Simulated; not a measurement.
## The self-interstitial Ga_i (4-fold void) in GaN (F-43m) at charge +2

One charge state (+2) of a self-interstitial in GaN (F-43m), run in a cell of 54 host atoms with 1 Ga put in.

Method: plane-wave PAW DFT, r2SCAN and PBEsol; relaxation and single points of a defect supercell at fixed charge in a uniform background.

### 1. The structure

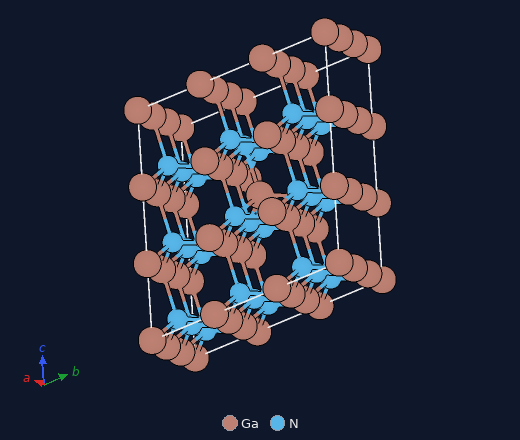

The cell as given, slightly off an axis (gallium pink, nitrogen blue). Bonds to atoms that aren't drawn are left out. Some periodic images of atoms are drawn too.

The cell holds 55 atoms: 28 Ga and 27 N. Cell: a = 9.542 Å, b = 9.542 Å, c = 9.542 Å, α = 60.0°, β = 60.0°, γ = 60.0°. It derives from GaN (space group F-43m). Nearest the centre at fractional (0.167, 0.833, 0.833): Ga55 at 0.00 Å, N18 at 1.95 Å, N36 at 1.95 Å, N14 at 1.95 Å, N6 at 1.95 Å, Ga35 at 2.25 Å, Ga31 at 2.25 Å, Ga23 at 2.25 Å. The cell carries charge +2.

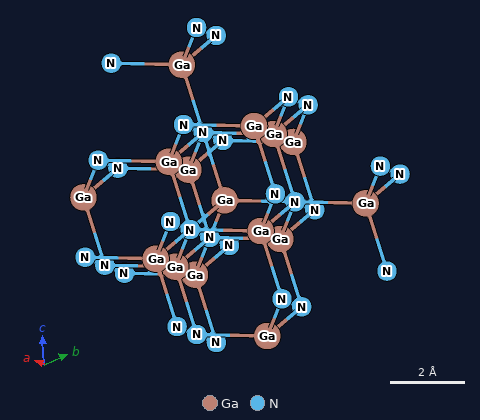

The atoms within 5 Å of the centre.

Structure file:

```xyz
55
Lattice="0.0000 6.7473 6.7473 6.7473 0.0000 6.7473 6.7473 6.7473 0.0000" Properties=species:S:1:pos:R:3 pbc="T T T"
Ga    0.0000    0.0000    0.0000
N     1.1245    1.1245    1.1245
Ga    2.2491    2.2491    0.0000
N     3.3736    3.3736    1.1245
Ga    4.4982    4.4982    0.0000
N     5.6227    5.6227    1.1245
Ga    2.2491    0.0000    2.2491
N     3.3736    1.1245    3.3736
Ga    4.4982    2.2491    2.2491
N     5.6227    3.3736    3.3736
Ga    6.7473    4.4982    2.2491
N     7.8718    5.6227    3.3736
Ga    4.4982    0.0000    4.4982
N     5.6227    1.1245    5.6227
Ga    6.7473    2.2491    4.4982
N     7.8718    3.3736    5.6227
Ga    8.9964    4.4982    4.4982
N    10.1209    5.6227    5.6227
Ga    0.0000    2.2491    2.2491
N     1.1245    3.3736    3.3736
Ga    2.2491    4.4982    2.2491
N     3.3736    5.6227    3.3736
Ga    4.4982    6.7473    2.2491
N     5.6227    7.8718    3.3736
Ga    2.2491    2.2491    4.4982
N     3.3736    3.3736    5.6227
Ga    4.4982    4.4982    4.4982
N     5.6227    5.6227    5.6227
Ga    6.7473    6.7473    4.4982
N     7.8718    7.8718    5.6227
Ga    4.4982    2.2491    6.7473
N     5.6227    3.3736    7.8718
Ga    6.7473    4.4982    6.7473
N     7.8718    5.6227    7.8718
Ga    8.9964    6.7473    6.7473
N    10.1209    7.8718    7.8718
Ga    0.0000    4.4982    4.4982
N     1.1245    5.6227    5.6227
Ga    2.2491    6.7473    4.4982
N     3.3736    7.8718    5.6227
Ga    4.4982    8.9964    4.4982
N     5.6227   10.1209    5.6227
Ga    2.2491    4.4982    6.7473
N     3.3736    5.6227    7.8718
Ga    4.4982    6.7473    6.7473
N     5.6227    7.8718    7.8718
Ga    6.7473    8.9964    6.7473
N     7.8718   10.1209    7.8718
Ga    4.4982    4.4982    8.9964
N     5.6227    5.6227   10.1209
Ga    6.7473    6.7473    8.9964
N     7.8718    7.8718   10.1209
Ga    8.9964    8.9964    8.9964
N    10.1209   10.1209   10.1209
Ga   11.2455    6.7473    6.7473
```

The host's dielectric constants go in as inputs: 6.00 for the electrons alone, 10.56 with the ions, computed on the host (DFPT, PBEsol, on the r2SCAN cell), and a cell off the functional's own equilibrium shifts the ionic part.

The cell's shortest repeat is 9.5 Å.

The run is spin-polarised, with the moment locked to 1 μB.

### 2. Relaxation, r2SCAN

Each atom starts 0.05 Å or so off its site in a random direction: a symmetric start keeps its symmetry, and would miss off-centre moves and Jahn–Teller distortions. Forces are taken on a 2×2×2 shifted mesh. The cell holds 2 electrons fewer than the neutral one, with a uniform background that keeps it neutral on the whole. The electron count is odd, so at least one spin is unpaired; this run locks the moment at 1 μB.

Contents of qp2_M1.relax/input.yaml:

```yaml
crystal:
  lattice:
    - [0.0, 2.24909694, 2.24909694]
    - [2.24909694, 0.0, 2.24909694]
    - [2.24909694, 2.24909694, 0.0]
  atoms:
    - { symbol: Ga, position: [0.0, 0.0, 0.0] }
    - { symbol: "N", position: [0.25, 0.25, 0.25] }
  supercell: [3, 3, 3]
  defects:
    - { interstitial: { symbol: Ga, position: [0.166667, 0.833333, 0.833333] } }
total_charge: 2
basis:
  ecutwfc: 500
  xc_grid: 2
hamiltonian:
  xc: r2scan
  pseudopotentials: { kind: paw, paw: { folder: soft_1 } }
kpoints:
  mp_grid: { grid: [2, 2, 2], shift: [0.5, 0.5, 0.5] }
magnetization:
  spin_polarized: true
  initial_magnetization: 1
  spin_locking: { lock_magnetization: hard }
scf:
  occupations: { method: fixed }
  max_iter: 80
output:
  forces: true
  charged_corrections: { epsilon: 6.0, static_epsilon: 10.56 }
relax:
  f_tol: 0.02
  max_steps: 80
  random_displacement: { amplitude: 0.05, seed: 771 }
checkpoint:
  write: "../qp2_M1.relax.run"
  compress: false
  write_wavefunctions: true
  write_every: 100000
```

Run with:

```sh
$ dft run input.yaml --threads 4 --pin off --max-ram 15073MiB --backend cpu --events-out ev --progress --plain --runs-dir out
```

Numbers of over 12 decimals in the logs are rounded to 6 here.

The log of the run:

```text
[... repeated set-up lines and file paths are left out, and long positions are rounded to six places ...]
Warning: This run holds its total moment fixed (magnetization.spin_locking.lock_magnetization: hard) and mixes its density by anderson or broyden (scf.mixing.algorithm, typed or taken by auto). [...]
Engine: dft, aarch64-unknown-linux-gnu
Pseudopotentials: kind: paw
Pseudopotential: Ga, paw, valence charge 13, recommended cutoff 500 eV (meta_gga), soft_1/Ga.paw
Pseudopotential: N, paw, valence charge 5, recommended cutoff 500 eV (meta_gga), soft_1/N.paw
Functional definition: r2SCAN
  parameter k0 = 0.174
  parameter k1 = 0.065
  parameter a1 = 4.9479
  exchange = r2scan_x(k0 = k0, k1 = k1, a1 = a1)
  correlation = r2scan_c
Crystal: 55 atoms, lattice volume = 614.353 Å³
Basis set: ecut = 500 eV, 15593 PW (Γ), exchange–correlation on 144×144×144 points (8 copies of the dense FFT grid, shifted against one another)
Bands: 304, of which v1, the nominal top of the filled ones, is band 249 counted from 1 (248 counted from 0)
Symmetry: 1 space group operations
k-points: 4 of 8 (time reversal used)
Non-local potential: Ga, projectors of the file, l = 0: 2, l = 1: 2, l = 2: 3, l = 3: 1
Non-local potential: N, projectors of the file, l = 0: 2, l = 1: 2, l = 2: 1
PAW form: soft (Blöchl's): semilocal exchange-correlation on the pseudo side does not see the compensation charge
PAW frozen core: Ga, regenerated for the run's functional (the file was generated under x = pbe(κ = 0.804, μ = 0.219515), c = pbe(β = 0.066725))
PAW frozen core: N, regenerated for the run's functional (the file was generated under x = pbe(κ = 0.804, μ = 0.219515), c = pbe(β = 0.066725))
PAW one-centre angular grid: Ga, 590 points (default); XC on 160 Gauss nodes
PAW one-centre angular grid: N, 302 points (default); XC on 160 Gauss nodes
Initial density: superposition of atomic densities (chi_scale 0.1, normalization cell, long waves kept (reshape's long-wave potential 0.20 eV rms))
Starting moments: Σ|m| = 1 μB on 55 of 55 sites
Initial wavefunctions: pseudopotential atomic-orbital guess
Functional: x = r2scan, c = r2scan; τ floored in thin density (d = 2e-4 eV/Å³)
SCF iter   1: F=—  HF=-116580.861966 eV  |F-HF|=—  |Δ(HF+E_count)|=         —  Δρ=6.48e-2 (↑6.25e-2 ↓6.48e-2)  dr2=7.34e1  dr2_τ=1.91e0  dr2_m=9.82e-2  M=1.000 μB ∫|m|=1.054 μB  β_m=1.20  ethr=3.10e-3  ⟨swp⟩=4.2  Hψ=7050  notcnv=0  defer=414
preconditioner: auto → Resta (q_TF=auto, 2.634 Å⁻¹)  ε∞=4.3  [insulator: Δε(μ)=1.145 eV  Ē_g=18.265 eV  n_scr=168 (ndim 8)  ℏωp=33.4 eV  f_vac=0.000  ε∞_Penn≈4.3]
spin=Collinear: Resta preconditioning applied to the charge; magnetization (m = ρ↑ − ρ↓) channel mixes plain (no charge-response kernel on spin).
SCF iter   2: F=—  HF=-116567.354071 eV  |F-HF|=—  |Δ(HF+E_count)|=    1.35e1  Δρ=4.07e-2 (↑4.07e-2 ↓4.01e-2)  dr2=2.71e1  dr2_τ=9.87e-2  dr2_m=1.76e-3  M=1.000 μB ∫|m|=1.181 μB  β_m=1.20  ethr=3.10e-3  ⟨swp⟩=2.0  Hψ=4634  notcnv=0  defer=414  κ⁻¹=1.0e0(r=1)
SCF iter   3: F=—  HF=-116564.108953 eV  |F-HF|=—  |Δ(HF+E_count)|=    3.25e0  Δρ=1.74e-2 (↑1.69e-2 ↓1.74e-2)  dr2=4.17e0  dr2_τ=2.32e-2  dr2_m=3.14e-3  M=1.000 μB ∫|m|=1.192 μB  β_m=1.20  ethr=3.10e-3  ⟨swp⟩=2.0  Hψ=3969  notcnv=0  defer=419  κ⁻¹=7.5e-2(r=2)
SCF iter   4: F=—  HF=-116563.781392 eV  |F-HF|=—  |Δ(HF+E_count)|=   3.28e-1  Δρ=9.16e-3 (↑9.16e-3 ↓8.97e-3)  dr2=1.23e0  dr2_τ=1.12e-2  dr2_m=6.11e-4  M=1.000 μB ∫|m|=1.156 μB  β_m=1.20  ethr=8.38e-4  ⟨swp⟩=2.0  Hψ=2674  notcnv=0  defer=426  κ⁻¹=1.0e-2(r=3)
SCF iter   5: F=—  HF=-116563.683388 eV  |F-HF|=—  |Δ(HF+E_count)|=   9.80e-2  Δρ=2.86e-3 (↑2.86e-3 ↓2.54e-3)  dr2=8.47e-2  dr2_τ=5.22e-4  dr2_m=1.05e-3  M=1.000 μB ∫|m|=1.134 μB  β_m=1.20  ethr=2.48e-4  ⟨swp⟩=3.0  Hψ=4032  notcnv=0  defer=424  κ⁻¹=4.2e-4(r=4)
SCF iter   6: F=—  HF=-116563.724063 eV  |F-HF|=—  |Δ(HF+E_count)|=   4.07e-2  Δρ=2.06e-3 (↑1.78e-3 ↓2.06e-3)  dr2=4.16e-2  dr2_τ=1.88e-4  dr2_m=2.68e-4  M=1.000 μB ∫|m|=1.148 μB  β_m=1.20  ethr=1.70e-5  ⟨swp⟩=2.4  Hψ=3363  notcnv=0  defer=428  κ⁻¹=3.6e-4(r=5)
SCF iter   7: F=—  HF=-116563.748772 eV  |F-HF|=—  |Δ(HF+E_count)|=   2.47e-2  Δρ=7.07e-4 (↑7.07e-4 ↓6.69e-4)  dr2=6.62e-3  dr2_τ=3.97e-5  dr2_m=1.23e-4  M=1.000 μB ∫|m|=1.155 μB  β_m=1.20  ethr=8.36e-6  ⟨swp⟩=2.5  Hψ=4033  notcnv=0  defer=428  κ⁻¹=7.2e-5(r=6)
SCF iter   8: F=—  HF=-116563.749504 eV  |F-HF|=—  |Δ(HF+E_count)|=   7.32e-4  Δρ=1.86e-4 (↑1.86e-4 ↓1.75e-4)  dr2=4.25e-4  dr2_τ=5.02e-6  dr2_m=1.78e-5  M=1.000 μB ∫|m|=1.147 μB  β_m=1.20  ethr=1.33e-6  ⟨swp⟩=2.0  Hψ=4464  notcnv=0  defer=428  κ⁻¹=1.3e-5(r=7)
SCF iter   9: F=—  HF=-116563.749813 eV  |F-HF|=—  |Δ(HF+E_count)|=   3.09e-4  Δρ=1.06e-4 (↑1.06e-4 ↓1.05e-4)  dr2=1.13e-4  dr2_τ=1.37e-6  dr2_m=1.32e-6  M=1.000 μB ∫|m|=1.148 μB  β_m=1.20  ethr=8.55e-8  ⟨swp⟩=2.0  Hψ=4015  notcnv=0  defer=428  κ⁻¹=2.4e-6(r=8)
SCF iter  10: F=—  HF=-116563.750173 eV  |F-HF|=—  |Δ(HF+E_count)|=   3.61e-4  Δρ=5.38e-5 (↑5.19e-5 ↓5.38e-5)  dr2=1.97e-5  dr2_τ=2.86e-7  dr2_m=2.79e-7  M=1.000 μB ∫|m|=1.148 μB  β_m=1.20  ethr=2.28e-8  ⟨swp⟩=2.0  Hψ=4008  notcnv=0  defer=428  κ⁻¹=1.1e-6(r=8)
SCF iter  11: F=—  HF=-116563.750262 eV  |F-HF|=—  |Δ(HF+E_count)|=   8.81e-5  Δρ=3.08e-5 (↑3.08e-5 ↓3.07e-5)  dr2=8.19e-6  dr2_τ=7.40e-8  dr2_m=1.24e-7  M=1.000 μB ∫|m|=1.148 μB  β_m=1.20  ethr=2.01e-9  ⟨swp⟩=4.0  Hψ=7445  notcnv=0  κ⁻¹=9.2e-7(r=8)
SCF iter  12: F=-116563.750279 eV  HF=-116563.750277 eV  |F-HF|=2.17e-6  |Δ(HF+E_count)|=   1.53e-5  Δρ=1.57e-5 (↑1.57e-5 ↓1.57e-5)  dr2=2.89e-6  dr2_τ=2.36e-8  dr2_m=7.66e-9  M=1.000 μB ∫|m|=1.148 μB  ethr=1.65e-9  ⟨swp⟩=3.0  Hψ=6367  notcnv=0
SCF 1 converged in 12 iterations: F = -116563.750279 eV  dr2 = 2.89e-6
  greatest PAW one-centre occupation: 0.995 electrons in one spin orbital (limit 2), on the Ga atom at site 12 (counted from 0), in its partial waves of l = 2
relax step   1: F+E_penalty+E_count = -116563.75027899 eV  Δ(F+E_penalty+E_count) = +0.000e0 eV  max|allowed force component| = 6.878e0 eV/Å  Δτ_max = 0.0000 Å  (12 SCF iters, dr2 threshold 1.00e-5 eV, accepted)
[... the SCF cycles and remarks between the steps are left out from here to the last step ...]
relax step   2: F+E_penalty+E_count = -116567.44478728 eV  Δ(F+E_penalty+E_count) = -3.695e0 eV  max|allowed force component| = 2.881e0 eV/Å  Δτ_max = 0.1238 Å  (9 SCF iters, dr2 threshold 1.00e-4 eV, accepted)
relax step   3: F+E_penalty+E_count = -116568.37820394 eV  Δ(F+E_penalty+E_count) = -9.334e-1 eV  max|allowed force component| = 9.244e-2 eV/Å  Δτ_max = 0.1144 Å  (8 SCF iters, dr2 threshold 1.00e-4 eV, accepted)
relax step   4: F+E_penalty+E_count = -116568.38119591 eV  Δ(F+E_penalty+E_count) = -2.992e-3 eV  max|allowed force component| = 1.475e-2 eV/Å  Δτ_max = 0.0159 Å  (8 SCF iters, dr2 threshold 5.34e-7 eV, accepted)
iter 1 solved again at ethr=3.71e-11 eV; its pass at ethr=3.10e-3 eV (dr2=1.85e-7 eV) is discarded
SCF iter   1: F=—  HF=-116568.381195 eV  |F-HF|=—  |Δ(HF+E_count)|=         —  Δρ=3.12e-6 (↑3.12e-6 ↓3.06e-6)  dr2=1.85e-7  dr2_τ=9.70e-10  dr2_m=1.83e-9  M=1.000 μB ∫|m|=1.106 μB  β_m=1.20  ethr=3.71e-11  ⟨swp⟩=1.0  Hψ=6160  notcnv=0  defer=402
SCF iter   2: F=—  HF=-116568.381196 eV  |F-HF|=—  |Δ(HF+E_count)|=   2.59e-7  Δρ=2.38e-6 (↑2.31e-6 ↓2.38e-6)  dr2=1.08e-7  dr2_τ=5.23e-10  dr2_m=1.76e-10  M=1.000 μB ∫|m|=1.106 μB  β_m=1.20  ethr=3.71e-11  ⟨swp⟩=2.0  Hψ=3735  notcnv=0  defer=402  κ⁻¹=1.0e0(r=1)
SCF iter   3: F=-116568.381196 eV  HF=-116568.381196 eV  |F-HF|=5.65e-9  |Δ(HF+E_count)|=   2.99e-7  Δρ=1.32e-6 (↑1.32e-6 ↓1.09e-6)  dr2=2.18e-8  dr2_τ=1.11e-10  dr2_m=2.97e-10  M=1.000 μB ∫|m|=1.106 μB  ethr=2.01e-11  ⟨swp⟩=3.4  Hψ=6443  notcnv=0
SCF 5 converged in 3 iterations: F = -116568.381196 eV  dr2 = 2.18e-8
relax step   5: F+E_penalty+E_count = -116568.38119601 eV  Δ(F+E_penalty+E_count) = -1.035e-7 eV  max|allowed force component| = 1.478e-2 eV/Å  Δτ_max = 0.0000 Å  (3 SCF iters, accepted)
NSCF: frozen V_eff on 4 k-points
the band table was solved once a step of the walk had ended and its energy, with any forces and stress, was formed, with the checks that follow a solve (9372 applications of the Hamiltonian). They found nothing against the state; [...]
iter 1 solved again at ethr=4.38e-12 eV; its pass at ethr=3.10e-3 eV (dr2=2.18e-8 eV) is discarded
SCF iter   1: F=—  HF=-116568.381196 eV  |F-HF|=—  |Δ(HF+E_count)|=         —  Δρ=1.32e-6 (↑1.32e-6 ↓1.09e-6)  dr2=2.18e-8  dr2_τ=1.11e-10  dr2_m=2.96e-10  M=1.000 μB ∫|m|=1.106 μB  β_m=1.20  ethr=4.38e-12  ⟨swp⟩=1.2  Hψ=7258  notcnv=0
SCF iter   2: F=-116568.381196 eV  HF=-116568.381196 eV  |F-HF|=2.55e-9  |Δ(HF+E_count)|=   4.45e-9  Δρ=9.35e-7 (↑8.88e-7 ↓9.35e-7)  dr2=1.35e-8  dr2_τ=3.83e-11  dr2_m=1.26e-11  M=1.000 μB ∫|m|=1.106 μB  ethr=4.38e-12  ⟨swp⟩=2.0  Hψ=4452  notcnv=0
SCF 6 converged in 2 iterations: F = -116568.381196 eV  dr2 = 1.35e-8
NSCF: frozen V_eff on 4 k-points
the band table was solved once a step of the walk had ended and its energy, with any forces and stress, was formed, with the checks that follow a solve (7186 applications of the Hamiltonian). They found nothing against the state; [...]
SCF converged after 2 iterations
Stability not checked: this state was not tested for a lower state beside it, because the mixer in use, unlike msr1, does not test its closes by its own steps (another_mixer; see scf.mixing.algorithm and scf.lower_state_search)
Magnetization: 1.0000 μB (249.0000 up, 248.0000 down)
Absolute magnetization: 1.0649 μB (∫|ρ↑−ρ↓|, with the PAW one-centre terms)
Spin contamination: 0.0007 ħ² per cell (⟨S²⟩ above its minimum at these occupations)
Per-site moments (μB) at R_I (Å): [(0.0020868, 0.772145), (0.013702, 0.772145), (0.000970246, 0.798703), [... 52 left out ...]
Free energy (F): -116568.381196 eV
Harris-Foulkes:  -116568.381196 eV  (|F-HF|=2.55e-9)
Internal energy: -116568.381196 eV  (E = F + TS)
E sigma→0 (E₀):  -116568.381196 eV
Fermi energy:    12.833960 (↑ 13.225512, ↓ 9.725551) eV
--- Per-component energies (eV) ---
  E_band       = -288.956235
  E_kinetic    = 6599.581508
  E_local      = -39095.255418  (includes V_loc(G=0)·N_el)
  E_nonlocal   = -1523.079534
  E_hartree    = 24983.634329
  E_xc         = -3174.918773
  E_vxc        = -3823.054610  (∫ρ·V_xc dr)
  E_paw        = -59820.884184  (= ΣΔE_a)
  E_vpaw       = -12622.573773  (= ΣTr[D̂ρ^β])
  E_aug_tail   = 0.000640  (compensation charges beyond the density's cutoff)
  E_vtau       = 208.155912  (kinetic-family band-sum trace: ∫τ·v_τ [+ j·A + Jᵃ·Aᵃ] dr)
  E_ewald      = -44518.375685
  E_core_change = -19.084079  (= ΣΔE_core)
  E_smearing   = -0.000000  (= −TS)
  E_closure    = -0.000000  (closes the sum)
  E_deformation_potential = 37.156821  (in the stress; not in F)
  Σ components = -116568.381196   (vs F -116568.381196, Δ=0.00e0)
--- Forces (eV/Å), atoms counted from 1 ---
  atom   1  Ga    -0.00117517     0.00760321    -0.00471004
  atom   2  N      0.00300239    -0.00144161    -0.00090787
  [... 2 atoms left out ...]
  atom   5  Ga    -0.00938023     0.00468561    -0.00059245
  atom   6  N     -0.00724544     0.01477991    -0.00117303
  [... 6 atoms left out ...]
  atom  13  Ga    -0.00058238     0.00027175     0.00983871
  atom  14  N      0.00472128    -0.00085285     0.00250499
  [... 3 atoms left out ...]
  atom  18  N      0.00006654    -0.00062005     0.00124065
  [... 4 atoms left out ...]
  atom  23  Ga     0.00460846    -0.00596914     0.00436304
  [... 7 atoms left out ...]
  atom  31  Ga     0.00406630    -0.00237582     0.00012164
  [... 3 atoms left out ...]
  atom  35  Ga     0.00220464    -0.00693328     0.00020629
  atom  36  N      0.01096583    -0.00924025    -0.00179370
  [... 18 atoms left out ...]
  atom  55  Ga    -0.00577542    -0.00368246    -0.00605135
  max |Σ_I F_I| component: 6.61e-4 eV/Å
--- Charged-cell corrections in eV (Makov–Payne, q = +2.000 e, ε = 10.560) ---
  F (periodic)     = -116568.381196  (uncorrected; the corrections below are reported, never added to it)
  E_corr1          = +0.926584  (monopole, q²α_M/2εL)
  F Makov-Payne    = -116567.454612  (F + E_corr1; no measured alignment; for a localised charge, not one spread in a band: unchecked)
  no potential alignment in this run, which stands beside a crystal: run the host's input off dft write-host-input, and read the two finished runs by dft place-levels (neither reads a slab, a wire or a sheet, whose cell leaves a vacuum)
--- Band table (eV; the first three rows and the last of 8) ---
  k-point 0 ↑: bands = ["-7.3281", "-6.8418", "-6.7909", "-6.7900", [... 296 left out ...] "19.3367", "19.6183", "20.1398", "20.1816"]
  k-point 1 ↑: bands = ["-7.2552", "-6.8711", "-6.8100", "-6.7975", [... 296 left out ...] "19.0826", "19.3856", "19.7663", "19.9183"]
  [... further k-points left out ...]
--- Relaxed structure (5 steps of the walk, 5 accepted, 0 SCFs on fresh bases) ---
  F+E_penalty+E_count = -116568.38119601 eV   max|allowed force component| = 1.478e-2 eV/Å
  atoms:
    - { symbol: Ga, position: [-0.016556, 0.017186, 0.016608] }
    - { symbol: N, position: [0.085172, 0.085685, 0.085500] }
    [... 2 atoms left out ...]
    - { symbol: Ga, position: [-0.016646, 0.016828, 0.649860] }
    - { symbol: N, position: [0.084261, 0.081409, 0.750728] }
    [... 6 atoms left out ...]
    - { symbol: Ga, position: [-0.016580, 0.649947, 0.016513] }
    - { symbol: N, position: [0.084508, 0.750949, 0.080863] }
    [... 3 atoms left out ...]
    - { symbol: N, position: [0.084122, 0.750661, 0.750594] }
    [... 4 atoms left out ...]
    - { symbol: Ga, position: [0.350545, 0.016799, 0.649901] }
    [... 7 atoms left out ...]
    - { symbol: Ga, position: [0.350539, 0.649929, 0.016780] }
    [... 3 atoms left out ...]
    - { symbol: Ga, position: [0.350209, 0.649885, 0.649928] }
    - { symbol: N, position: [0.414829, 0.750727, 0.750873] }
    [... 18 atoms left out ...]
    - { symbol: Ga, position: [0.166884, 0.833484, 0.833106] }
```

Run time: 9.7 min. Hardware: 4 threads of Arm Neoverse V2, shared host; peak memory 6.2 GiB.

[end of part 1 of 2]

[Logs are printed without paths, hosts, clocks, repeated set-up lines and the standing remarks that a program may print on its own settings, such as how far it seeks lower states.]

[Hosts, paths, dates, database ids (printed as entryN), source tags and the programs' standing remarks are cut or masked in the printed files.]

[A defect's name tells the site on which it was built; relaxed atoms can leave that site.]

[For some hosts the program warned that the k-mesh of the response run may be too coarse for force constants and the static dielectric constant; such warnings are not shown here.]
